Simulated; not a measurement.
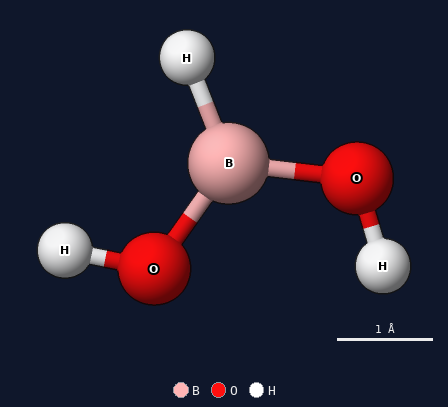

*The input geometry (ball-and-stick view, seen on its broad side).*

Bond lengths as drawn: B–H 1.20 Å, B–O 1.36 Å and H–O 0.96 Å.

**Run report: BH$_{3}$O$_{2}$, geometry relaxation**

- system: BH$_{3}$O$_{2}$
- method: RKS PBE0-D4/def2-TZVP

Figures and captions count atoms from 1; the log counts them from 0 in places.

**Log**
```
Functional definition: PBE0
  name "PBE0"
  cite "Adamo & Barone, J. Chem. Phys. 110, 6158 (1999) doi:10.1063/1.478522"
  cite "Perdew, Burke & Ernzerhof, Phys. Rev. Lett. 77, 3865 (1996) doi:10.1103/PhysRevLett.77.3865"
  parent pbe
  parameter a = 0.25
  parameter kappa = 0.804
  parameter beta = 0.06672455060314922
  exchange = (1 - a)*pbe_x(kappa = kappa, mu = beta*pi^2/3) + a*exact_x
  correlation = pbe_c(beta = beta)
603 factors; their error is unknown
mean field evaluation 1: about -4812.2424 eV, gradient 6.4e1 eV
mean field evaluation 2: about -4804.8948 eV, gradient 9.1e1 eV
mean field evaluation 4: about -4818.6415 eV, gradient 1.8e0 eV
mean field evaluation 8: about -4818.6489 eV, gradient 2.0e-2 eV
mean field evaluation 16: about -4818.6566 eV, gradient 3.0e-5 eV
mean field -4818.65656928 eV, -177.0823627182 hartree, gradient 3.0e-5 eV, S^2 0.000000; 0 other end points of the search recorded, 0 dependent functions left out
the calculation of the forces begins
reference -4818.65659456 eV, -177.0823636474 hartree; 12, 12 occupied and 99, 99 virtual orbitals, 603 factors
relax step   1: F+E_penalty+E_count = -4818.70134715 eV  Δ(F+E_penalty+E_count) = +0.000e0 eV  max|allowed force component| = 4.381e-1 eV/Å  Δτ_max = 0.0000 Å  (25 SCF iters, accepted)
these checks for a lower state are left out or cut short: starts, cluster_reference, orbital_swaps, neighbouring_geometries, increment
603 factors; their error is unknown
mean field -4818.65982130 eV, -177.0824822278 hartree, gradient 1.7e-5 eV, S^2 0.000000; 0 other end points of the search recorded, 0 dependent functions left out
the calculation of the forces begins
reference -4818.65984654 eV, -177.0824831554 hartree; 12, 12 occupied and 99, 99 virtual orbitals, 603 factors
relax step   2: F+E_penalty+E_count = -4818.70459612 eV  Δ(F+E_penalty+E_count) = -3.249e-3 eV  max|allowed force component| = 1.942e-1 eV/Å  Δτ_max = 0.0059 Å  (30 SCF iters, accepted)
these checks for a lower state are left out or cut short: starts, cluster_reference, orbital_swaps, neighbouring_geometries, increment
603 factors; their error is unknown
mean field -4818.66081317 eV, -177.0825186784 hartree, gradient 1.6e-5 eV, S^2 0.000000; 0 other end points of the search recorded, 0 dependent functions left out
the calculation of the forces begins
reference -4818.66083838 eV, -177.0825196047 hartree; 12, 12 occupied and 99, 99 virtual orbitals, 603 factors
relax step   3: F+E_penalty+E_count = -4818.70559392 eV  Δ(F+E_penalty+E_count) = -9.978e-4 eV  max|allowed force component| = 2.423e-2 eV/Å  Δτ_max = 0.0054 Å  (30 SCF iters, accepted)
these checks for a lower state are left out or cut short: starts, cluster_reference, orbital_swaps, neighbouring_geometries, increment
603 factors; their error is unknown
mean field evaluation 32: about -4818.6521 eV, gradient 2.1e-4 eV
mean field -4818.66085410 eV, -177.0825201824 hartree, gradient 1.7e-5 eV, S^2 0.000000; 0 other end points of the search recorded, 0 dependent functions left out
the calculation of the forces begins
reference -4818.66087930 eV, -177.0825211085 hartree; 12, 12 occupied and 99, 99 virtual orbitals, 603 factors
relax step   4: F+E_penalty+E_count = -4818.70563973 eV  Δ(F+E_penalty+E_count) = -4.581e-5 eV  max|allowed force component| = 1.623e-2 eV/Å  Δτ_max = 0.0034 Å  (30 SCF iters, accepted)
these checks for a lower state are left out or cut short: starts, cluster_reference, orbital_swaps, neighbouring_geometries, increment
603 factors; their error is unknown
mean field -4818.66087251 eV, -177.0825208593 hartree, gradient 1.7e-5 eV, S^2 0.000000; 0 other end points of the search recorded, 0 dependent functions left out
the calculation of the forces begins
reference -4818.66089772 eV, -177.0825217854 hartree; 12, 12 occupied and 99, 99 virtual orbitals, 603 factors
relax step   5: F+E_penalty+E_count = -4818.70565754 eV  Δ(F+E_penalty+E_count) = -1.781e-5 eV  max|allowed force component| = 2.141e-3 eV/Å  Δτ_max = 0.0017 Å  (30 SCF iters, accepted)
603 factors; their error is unknown
mean field evaluation 64: about -4818.6609 eV, gradient 4.6e-3 eV
```

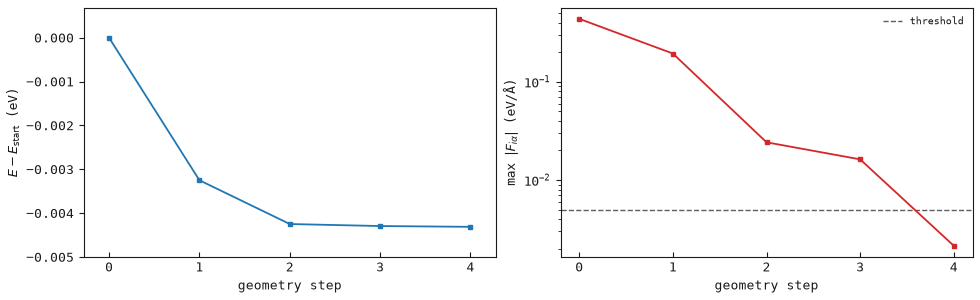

*Progress of the relaxation, step by step (the first geometry is step 0 here and step 1 in the log).*

Over 4 geometry steps the energy falls by 0.004 eV. The largest force component goes from 0.44 to 0.0021 eV/Å. B1 moves most after the best rigid fit: 0.011 Å. By element the largest moves are B 0.011 Å, H 0.011 Å, O 0.006 Å. Among the contacts that change: B1–O2 1.362 → 1.353 Å, B1–O3 1.357 → 1.364 Å. (Atoms are counted from 1 in the order of the input.)

```
mean field -4818.66087251 eV, -177.0825208593 hartree, gradient 1.7e-5 eV, S^2 0.000000; 1 other end points of the search recorded, 0 dependent functions left out
the calculation of the forces begins
reference -4818.66089772 eV, -177.0825217854 hartree; 12, 12 occupied and 99, 99 virtual orbitals, 603 factors
Total energy: -4818.70568274 eV, -177.0841676047 hartree
Atom 0 at    -0.417294     0.434433     0.530076 Å, force    -0.001783    -0.000185     0.000799 eV/Å
Atom 1 at    -0.063449    -0.559372    -0.317628 Å, force     0.001674    -0.001730    -0.002141 eV/Å
Atom 2 at    -1.602141     0.350587     1.199632 Å, force    -0.000856     0.001030     0.001260 eV/Å
Atom 3 at     0.328925     1.361774     0.664346 Å, force     0.001346     0.001184     0.000028 eV/Å
Atom 4 at    -0.724989    -1.257568    -0.357939 Å, force     0.000054    -0.000172    -0.000096 eV/Å
Atom 5 at    -1.764197     1.099819     1.774860 Å, force    -0.000436    -0.000127     0.000150 eV/Å
Dipole moment:    -0.237303     0.092532     0.203610 e Å
```

**Trajectory as extended XYZ (Å, eV, eV/Å), 5 frames, from step=1 to step=5**
```
6
Properties=species:S:1:pos:R:3:forces:R:3 step=1 energy=-4818.70135
B    -0.4165    0.4444    0.5358    0.1672  -0.4381  -0.3794
O    -0.0685   -0.5606   -0.3153    0.0256   0.2137   0.1197
O    -1.5973    0.3517    1.1973   -0.2077   0.0886   0.1832
H     0.3378    1.3630    0.6597    0.0054   0.0547   0.0312
H    -0.7255   -1.2636   -0.3614    0.0042   0.0894   0.0542
H    -1.7732    1.0947    1.7772    0.0053  -0.0083  -0.0089
6
Properties=species:S:1:pos:R:3:forces:R:3 step=2 energy=-4818.70460
B    -0.4173    0.4391    0.5331    0.0876  -0.1942  -0.1788
O    -0.0659   -0.5597   -0.3163    0.0241   0.1150   0.0590
O    -1.5999    0.3525    1.1994   -0.1026   0.0265   0.0802
H     0.3351    1.3610    0.6601   -0.0047   0.0307   0.0231
H    -0.7238   -1.2607   -0.3607   -0.0203   0.0221   0.0264
H    -1.7713    1.0974    1.7777    0.0159  -0.0001  -0.0098
6
Properties=species:S:1:pos:R:3:forces:R:3 step=3 energy=-4818.70559
B    -0.4176    0.4349    0.5298    0.0166   0.0172   0.0125
O    -0.0638   -0.5592   -0.3172    0.0090  -0.0079  -0.0142
O    -1.6015    0.3520    1.2003   -0.0242  -0.0180  -0.0004
H     0.3308    1.3609    0.6630   -0.0068   0.0023   0.0013
H    -0.7239   -1.2584   -0.3590   -0.0084  -0.0014   0.0043
H    -1.7671    1.0995    1.7765    0.0138   0.0077  -0.0035
6
Properties=species:S:1:pos:R:3:forces:R:3 step=4 energy=-4818.70564
B    -0.4169    0.4346    0.5299   -0.0019  -0.0095  -0.0048
O    -0.0630   -0.5596   -0.3181   -0.0137   0.0123   0.0162
O    -1.6022    0.3501    1.1994    0.0155   0.0028  -0.0076
H     0.3297    1.3621    0.6641   -0.0059  -0.0050   0.0004
H    -0.7259   -1.2567   -0.3568    0.0059  -0.0011  -0.0044
H    -1.7648    1.0991    1.7748    0.0001   0.0005   0.0002
6
Properties=species:S:1:pos:R:3:forces:R:3 step=5 energy=-4818.70566
B    -0.4173    0.4344    0.5301   -0.0018  -0.0002   0.0008
O    -0.0634   -0.5594   -0.3176    0.0017  -0.0017  -0.0021
O    -1.6021    0.3506    1.1996   -0.0009   0.0010   0.0013
H     0.3289    1.3618    0.6643    0.0013   0.0012   0.0000
H    -0.7250   -1.2576   -0.3579    0.0001  -0.0002  -0.0001
H    -1.7642    1.0998    1.7749   -0.0004  -0.0001   0.0001
```

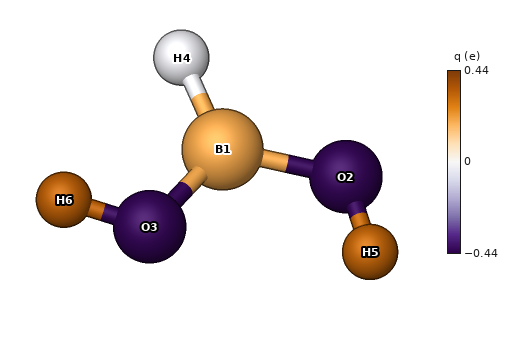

*Mulliken charges, as the colour of each atom (ball-and-stick view, seen at a tilt; atoms are numbered from 1 in the order of the input; Mulliken charges depend strongly on the basis).*

By element: B +0.20, O −0.42 and H −0.02 to +0.34 e.

The run was set up as follows.

**Input**
```yaml
crystal:
  periodic: [false, false, false]
  atoms:
    - {symbol: B, position_ang: [-0.416480, 0.444381, 0.535783]}
    - {symbol: O, position_ang: [-0.068504, -0.560600, -0.315288]}
    - {symbol: O, position_ang: [-1.597343, 0.351744, 1.197283]}
    - {symbol: H, position_ang: [0.337840, 1.363049, 0.659737]}
    - {symbol: H, position_ang: [-0.725492, -1.263581, -0.361385]}
    - {symbol: H, position_ang: [-1.773166, 1.094679, 1.777217]}
basis:
  gaussian: {orbitals: def2-TZVP}
hamiltonian: {xc: pbe0, dispersion: d4}
relax: {f_tol: 0.005, max_steps: 200}
```

Launched with:
```bash
dft run in.yaml --threads 4 --pin off --events-out ev --progress --plain --max-ram 9574MiB
```

**Results in brief**

```csv
quantity,value
outcome,converged
total energy,−4818.7057 eV
mean-field energy,−4818.6609 eV
dispersion energy,−0.0448 eV
SCF solution under orbital rotations,stable
largest force (length of the vector) at the end,0.003 eV/Å
dipole moment,1.57 D
hardware,"4 threads of Intel Xeon @ 2.50GHz, 180 GiB of memory available, shared host"
wall time,9 s (CPU time 26 s)
peak memory,0.43 GiB
```
